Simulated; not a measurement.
# Single-point calculation of CoSi2

- system: CoSi2 (slab, 12 atoms in the cell)
- method: DFT, LDA, plane waves, PAW, no spin polarisation

The structure derives from an entry of the Crystallography Open Database. Figures and captions count atoms from 1; the log counts them from 0 in places.

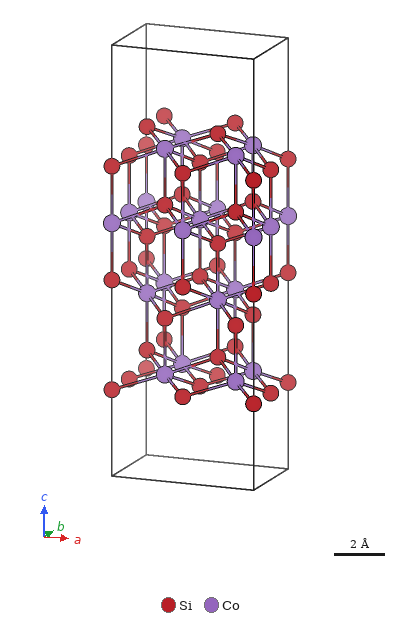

The structure (ball-and-stick view of the 2 × 2 repeat of the cell, with the vacuum cut short, seen slightly off an axis). An atom can appear more than once, as a periodic image. Near neighbours in the periodic cell (some may lie outside the picture): Si has 3 Co at 2.27 Å; Co has 7 Si at 2.27 to 2.29 Å; Si has 4 Co at 2.28 to 2.31 Å; Co has 8 Si at 2.29 to 2.31 Å.

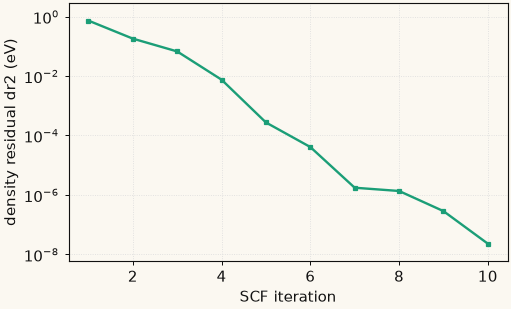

Convergence of the self-consistent field: density residual dr2 against the SCF iteration. The residual falls at every step.

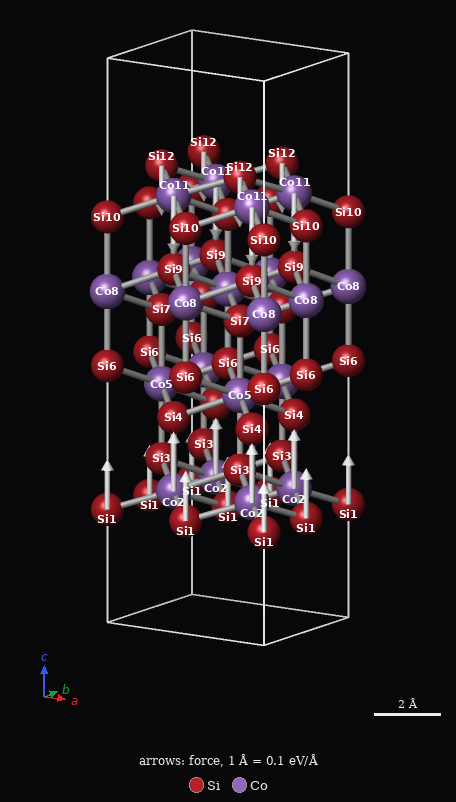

Forces on the atoms as white arrows (ball-and-stick view of the 2 × 2 repeat of the cell, with the vacuum cut short, seen slightly off an axis; atoms are numbered from 1 in the order of the input); the smallest are left out. The largest act on Co2, Co11 (0.18 eV/Å); Si1, Si12 (0.16 eV/Å). The geometry is not a stationary point of this energy.

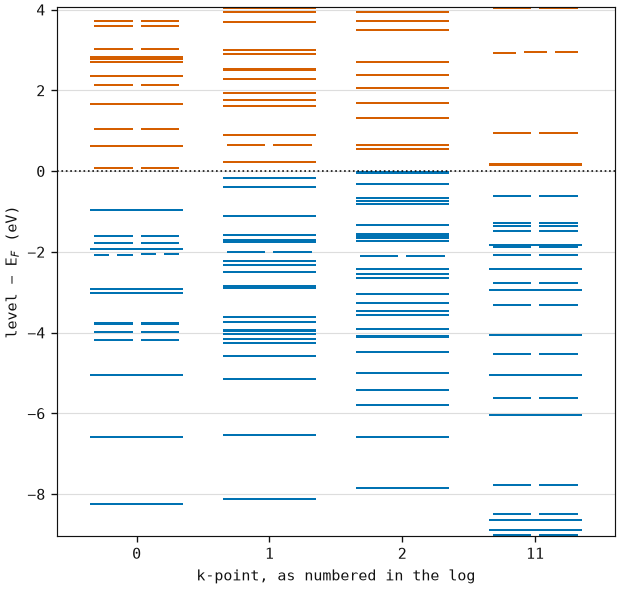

Kohn–Sham levels near the Fermi level (dotted) at the few k-points that the log prints; levels within 0.02 eV of each other stand side by side. The system is metallic on the full mesh.

These pictures come from the run below.

Input:
```yaml
crystal:
  lattice:
    - [3.7565103795, 0.0, 0.0]
    - [-1.8782551897, 3.2532334182, 0.0]
    - [0.0, 0.0, 25.7351225838]
  atoms:
    - { symbol: Si, position: [0.0, 0.0, 0.2967035197] }
    - { symbol: Co, position: [0.6666666667, 0.3333333333, 0.3223910532] }
    - { symbol: Si, position: [0.3333333333, 0.6666666667, 0.3515306355] }
    - { symbol: Si, position: [0.6666666667, 0.3333333333, 0.4108269493] }
    - { symbol: Co, position: [0.3333333333, 0.6666666667, 0.4412272537] }
    - { symbol: Si, position: [0.0, 0.0, 0.4694590936] }
    - { symbol: Si, position: [0.3333333333, 0.6666666667, 0.5305409052] }
    - { symbol: Co, position: [0.0, 0.0, 0.5587727461] }
    - { symbol: Si, position: [0.6666666667, 0.3333333333, 0.5891730509] }
    - { symbol: Si, position: [0.0, 0.0, 0.6484693648] }
    - { symbol: Co, position: [0.6666666667, 0.3333333333, 0.6776089467] }
    - { symbol: Si, position: [0.3333333333, 0.6666666667, 0.7032964811] }
basis:
  ecutwfc: 420
kpoints:
  mp_grid: { grid: [9, 9, 1] }
hamiltonian:
  xc: lda
scf:
  occupations: { method: gaussian, width: 0.1 }
output:
  forces: true
  eigenvalues: true
efield:
  axis: 3
  dipole_correction: true
  ramp_width: 0.04
```

Run as:
```bash
dft run input.yaml --threads 2 --pin off --max-ram 5120MiB --backend cpu --events-out ev --progress --plain --runs-dir out
```

The program's output:
```
Engine: dft, x86_64-unknown-linux-gnu
Pseudopotentials: kind: paw
Pseudopotential: Si, paw, valence charge 4, recommended cutoff 420 eV (normal), Si.paw
Pseudopotential: Co, paw, valence charge 17, recommended cutoff 420 eV (normal), Co.paw
Functional definition: SPW92
  exchange = slater_x
  correlation = pw_c
Crystal: 12 atoms, lattice volume = 314.504 Å³
Basis set: ecut = 420 eV, 6171 PW (Γ)
Bands: 62, of which v1, the nominal top of the filled ones, is band 50 counted from 1 (49 counted from 0)
Symmetry: 6 space group operations
k-points: 12 of 81 (time reversal used)
Non-local potential: Si, projectors of the file, l = 0: 2, l = 1: 2, l = 2: 2
Non-local potential: Co, projectors of the file, l = 0: 3, l = 1: 2, l = 2: 3, l = 3: 1
PAW form: soft (Blöchl's): semilocal exchange-correlation on the pseudo side does not see the compensation charge
PAW frozen core: Si, regenerated for the run's functional, and the local potential with it (the file was generated under x = pbe(κ = 0.804, μ = 0.2195149727645171), c = pbe(β = 0.06672455060314922))
PAW frozen core: Co, regenerated for the run's functional, and the local potential with it (the file was generated under x = pbe(κ = 0.804, μ = 0.2195149727645171), c = pbe(β = 0.06672455060314922))
PAW one-centre angular grid: Si, 110 points (default); XC on 64 Gauss nodes
PAW one-centre angular grid: Co, 590 points (default); XC on 64 Gauss nodes
Initial density: superposition of atomic densities (neutral atoms: chi_scale 0, normalization atom), corrected by the library's trained network
Initial wavefunctions: pseudopotential atomic-orbital guess
Functional: x = slater, c = lda
SCF iter   1: F=—  HF=-25124.977423 eV  |F-HF|=—  |Δ(HF+E_count)|=         —  Δρ=8.90e-3  dr2=7.30e-1  ethr=1.77e-3  p=0.000 e·Å  D=4.92e-10 V/Å  ΔV_dip=-0.00 eV  dr2_dipole=2.49e-7  V_vac-E_F(+/−)=5.05/5.05 eV  ⟨swp⟩=10.9  Hψ=4320  notcnv=0  defer=10
efield: sawtooth ramp at fractional position 0.9800 (placed from the atoms, in the widest stretch of the axis that holds none; the zero of the levels goes with the place), width 0.0400; the density the first Hamiltonian is built on has a dipole p = 0.000 e·Å; the dipole correction subtracts the counter field D = 4.92e-10 V/Å, which shifts the + side's vacuum level by -0.00 eV against the − side's; the planar-averaged density in the ramp window peaks in size at 9.2e-6 e/Å³
preconditioner: auto → LDOS  [metal: Δε(μ)=0.042 eV  Ē_g=6.793 eV  σ=0.100 eV  W_gap=0.23  n_scr=72 (ndim 8)  ℏωp=17.3 eV  f_vac=0.469  D(μ)=5.75/eV (n_scr^D=14)  β→1.0]
SCF iter   2: F=—  HF=-25124.961125 eV  |F-HF|=—  |Δ(HF+E_count)|=   1.63e-2  Δρ=9.74e-3  dr2=1.81e-1  ethr=7.30e-4  p=0.000 e·Å  D=3.02e-6 V/Å  ΔV_dip=-0.00 eV  dr2_dipole=4.71e-7  V_vac-E_F(+/−)=5.17/5.17 eV  ⟨swp⟩=2.8  Hψ=1267  notcnv=0  defer=68
SCF iter   3: F=—  HF=-25124.945719 eV  |F-HF|=—  |Δ(HF+E_count)|=   1.54e-2  Δρ=5.48e-3  dr2=6.71e-2  ethr=1.81e-4  p=0.000 e·Å  D=1.52e-6 V/Å  ΔV_dip=-0.00 eV  dr2_dipole=1.69e-8  V_vac-E_F(+/−)=5.16/5.16 eV  ⟨swp⟩=2.5  Hψ=1281  notcnv=0  defer=68
SCF iter   4: F=—  HF=-25124.939858 eV  |F-HF|=—  |Δ(HF+E_count)|=   5.86e-3  Δρ=1.54e-3  dr2=7.52e-3  ethr=6.71e-5  p=0.000 e·Å  D=1.78e-6 V/Å  ΔV_dip=-0.00 eV  dr2_dipole=1.33e-9  V_vac-E_F(+/−)=5.18/5.18 eV  ⟨swp⟩=2.1  Hψ=871  notcnv=0  defer=68
SCF iter   5: F=—  HF=-25124.939490 eV  |F-HF|=—  |Δ(HF+E_count)|=   3.68e-4  Δρ=2.59e-4  dr2=2.74e-4  ethr=7.52e-6  p=0.000 e·Å  D=6.13e-7 V/Å  ΔV_dip=-0.00 eV  dr2_dipole=4.72e-9  V_vac-E_F(+/−)=5.19/5.19 eV  ⟨swp⟩=2.2  Hψ=1048  notcnv=0  defer=68
SCF iter   6: F=—  HF=-25124.939561 eV  |F-HF|=—  |Δ(HF+E_count)|=   7.19e-5  Δρ=1.31e-4  dr2=4.09e-5  ethr=2.74e-7  p=0.000 e·Å  D=1.41e-7 V/Å  ΔV_dip=-0.00 eV  dr2_dipole=9.01e-10  V_vac-E_F(+/−)=5.19/5.19 eV  ⟨swp⟩=2.4  Hψ=1248  notcnv=0  defer=68
SCF iter   7: F=—  HF=-25124.939624 eV  |F-HF|=—  |Δ(HF+E_count)|=   6.28e-5  Δρ=2.53e-5  dr2=1.75e-6  ethr=4.09e-8  p=-0.000 e·Å  D=-6.13e-8 V/Å  ΔV_dip=0.00 eV  dr2_dipole=3.71e-12  V_vac-E_F(+/−)=5.20/5.20 eV  ⟨swp⟩=2.2  Hψ=1135  notcnv=0  defer=65
SCF iter   8: F=—  HF=-25124.939624 eV  |F-HF|=—  |Δ(HF+E_count)|=   3.86e-8  Δρ=1.94e-5  dr2=1.36e-6  ethr=1.75e-9  p=-0.000 e·Å  D=-9.03e-8 V/Å  ΔV_dip=0.00 eV  dr2_dipole=1.36e-11  V_vac-E_F(+/−)=5.20/5.20 eV  ⟨swp⟩=2.5  Hψ=1266  notcnv=0  defer=65
SCF iter   9: F=—  HF=-25124.939624 eV  |F-HF|=—  |Δ(HF+E_count)|=   3.64e-7  Δρ=1.08e-5  dr2=2.86e-7  ethr=1.36e-9  p=-0.000 e·Å  D=-4.44e-8 V/Å  ΔV_dip=0.00 eV  dr2_dipole=3.15e-11  V_vac-E_F(+/−)=5.20/5.20 eV  ⟨swp⟩=1.2  Hψ=678  notcnv=0  defer=65
SCF iter  10: F=-25124.939624 eV  HF=-25124.939624 eV  |F-HF|=4.03e-8  |Δ(HF+E_count)|=   5.01e-8  Δρ=2.37e-6  dr2=2.30e-8  ethr=1.00e-10  p=-0.000 e·Å  D=-2.36e-9 V/Å  ΔV_dip=0.00 eV  dr2_dipole=2.12e-12  V_vac-E_F(+/−)=5.20/5.20 eV  ⟨swp⟩=16.4  Hψ=3865  notcnv=0
SCF 1 converged in 10 iterations: F = -25124.939624 eV  dr2 = 2.30e-8
  greatest PAW one-centre occupation: 1.001 electrons in one spin orbital (limit 2), on the Co atom at site 1 (counted from 0), in its partial waves of l = 1
SCF converged after 10 iterations
Free energy (F): -25124.939624 eV
Harris-Foulkes:  -25124.939624 eV  (|F-HF|=4.03e-8)
Internal energy: -25124.906029 eV  (E = F + TS)
E sigma→0 (E₀):  -25124.922827 eV
Entropy (-TS):   -0.033595 eV (-2.800 meV/atom)
Fermi energy:    3.478117 eV
Dipole field:    D = -0.000002 V/Å  (p = -0.000003 e·Å, saw-weighted, corrected)
Work function:   Φ+ = 5.1971 eV   Φ− = 5.1970 eV
Levels:          The Fermi level and band energies are counted from a zero that moves with the ramp; work functions are not
--- Per-component energies (eV) ---
  E_band       = -2056.038775
  E_kinetic    = 2192.423851
  E_local      = -107569.223007  (includes V_loc(G=0)·N_el)
  E_nonlocal   = 2043.087146
  E_hartree    = 52246.903997
  E_xc         = -1087.324678
  E_vxc        = -1219.954268  (∫ρ·V_xc dr)
  E_paw        = -9705.716300  (= ΣΔE_a)
  E_vpaw       = -1996.156516  (= ΣTr[D̂ρ^β])
  E_aug_tail   = 0.000207  (compensation charges beyond the density's cutoff)
  E_efield     = 0.000000  (sawtooth field / dipole correction)
  E_vefield    = 0.000000  (∫n·V_field dr)
  E_ewald      = 36752.595106
  E_core_change = 2.347648  (= ΣΔE_core)
  E_smearing   = -0.033595  (= −TS)
  E_closure    = 0.000000  (closes the sum)
  Σ components = -25124.939624   (vs F -25124.939624, Δ=0.00e0)
--- Forces (eV/Å), atoms counted from 1 ---
  atom   1  Si     0.00000000    -0.00000000     0.15602937
  atom   2  Co     0.00000000    -0.00000000     0.18403183
  atom   3  Si     0.00000000    -0.00000000    -0.02208223
  atom   4  Si    -0.00000000     0.00000000    -0.00507407
  atom   5  Co     0.00000000    -0.00000000    -0.00009691
  atom   6  Si     0.00000000    -0.00000000    -0.00599260
  atom   7  Si     0.00000000     0.00000000     0.00599369
  atom   8  Co     0.00000000    -0.00000000     0.00009415
  atom   9  Si     0.00000000    -0.00000000     0.00507484
  atom  10  Si     0.00000000     0.00000000     0.02208207
  atom  11  Co    -0.00000000     0.00000000    -0.18402843
  atom  12  Si    -0.00000000     0.00000000    -0.15603045
  max |Σ_I F_I| component: 1.26e-6 eV/Å
--- Band table (eV; the first three rows and the last of 12) ---
  k-point 0: bands = ["-90.5508", "-90.5508", "-90.4111", "-90.4111", "-54.2920", "-54.2920", "-54.2917", "-54.2917", "-54.2755", "-54.2739", "-54.1626", "-54.1626", "-54.1626", "-54.1626", "-54.1004", "-54.1004", "-9.6664", "-9.0785", "-8.0410", "-6.8519", "-4.7572", "-3.1137", "-1.5708", "-0.7042", "-0.7042", "-0.4965", "-0.4965", "-0.3183", "-0.3183", "-0.2819", "-0.2819", "0.4522", "0.5515", "1.4079", "1.4079", "1.4183", "1.4183", "1.5397", "1.6917", "1.6917", "1.8753", "1.8753", "2.5117", "3.5570", "3.5570", "4.1120", "4.5242", "4.5242", "5.1543", "5.6120", "5.6120", "5.8446", "6.1899", "6.2548", "6.3121", "6.4975", "6.4975", "7.0837", "7.0837", "7.2004", "7.2004", "7.5833"]
  k-point 1: bands = ["-90.5508", "-90.5508", "-90.4111", "-90.4111", "-54.2922", "-54.2920", "-54.2920", "-54.2918", "-54.2754", "-54.2739", "-54.1628", "-54.1628", "-54.1626", "-54.1626", "-54.1004", "-54.1004", "-9.4971", "-8.9112", "-7.8767", "-6.6861", "-4.6477", "-3.0614", "-1.6765", "-1.1078", "-0.7783", "-0.6914", "-0.5585", "-0.4846", "-0.4511", "-0.2555", "-0.1354", "0.5855", "0.6401", "0.9855", "1.1584", "1.2437", "1.4708", "1.4815", "1.7192", "1.7631", "1.8876", "1.9081", "2.3602", "3.0758", "3.2990", "3.7042", "4.1256", "4.1376", "4.3841", "5.0824", "5.2470", "5.4050", "5.7590", "5.9761", "6.0101", "6.3827", "6.4777", "7.1840", "7.4137", "7.5165", "7.7410", "7.9308"]
  k-point 2: bands = ["-90.5508", "-90.5508", "-90.4111", "-90.4111", "-54.2929", "-54.2926", "-54.2922", "-54.2919", "-54.2752", "-54.2739", "-54.1635", "-54.1635", "-54.1628", "-54.1628", "-54.1003", "-54.1003", "-8.9944", "-8.4150", "-7.3923", "-6.2021", "-4.3649", "-3.0996", "-2.3200", "-1.9528", "-1.5291", "-1.0084", "-0.6340", "-0.6118", "-0.4229", "-0.0969", "0.0185", "0.2102", "0.4305", "0.8235", "0.9188", "1.0549", "1.3768", "1.3807", "1.7500", "1.8206", "1.8747", "1.9173", "2.1489", "2.6595", "2.7435", "2.8027", "3.1602", "3.4234", "3.4485", "4.0154", "4.1371", "4.7989", "5.1736", "5.5271", "5.8689", "6.1904", "6.9834", "7.1981", "7.4274", "7.5855", "7.8771", "8.1559"]
  k-point 11: bands = ["-90.5508", "-90.5508", "-90.4111", "-90.4111", "-54.2936", "-54.2934", "-54.2934", "-54.2932", "-54.2744", "-54.2744", "-54.1641", "-54.1641", "-54.1641", "-54.1641", "-54.1001", "-54.1001", "-5.5335", "-5.5335", "-5.4216", "-5.1733", "-5.0171", "-5.0171", "-4.2863", "-4.2863", "-2.5667", "-2.1518", "-2.1518", "-1.5784", "-1.0443", "-1.0443", "-0.5716", "0.1649", "0.1649", "0.5374", "0.6969", "0.6969", "1.0646", "1.4064", "1.4064", "1.6063", "1.6063", "1.6427", "1.9952", "1.9952", "2.1181", "2.1318", "2.1993", "2.1993", "2.8619", "2.8619", "3.6229", "3.6588", "4.4171", "4.4171", "6.4161", "6.4187", "6.4187", "7.5207", "7.5207", "8.5812", "9.0156", "9.0156"]
```

Results in brief:

- outcome: converged
- electrons treated: 100
- free energy: −25124.9396 eV
- Fermi energy: 3.478 eV
- gap on the k-point mesh: none (metallic)
- largest force (length of the vector): 0.184 eV/Å
- hardware: 2 threads of AMD EPYC (Zen 5), 32 GiB of memory available, shared host
- wall time: 5.4 s (CPU time 10 s)
- peak memory: 0.66 GiB

Settings chosen away from the usual ones: hamiltonian.xc set to lda (from pbesol). The run has no spin polarisation, so a magnetic state may lie lower.
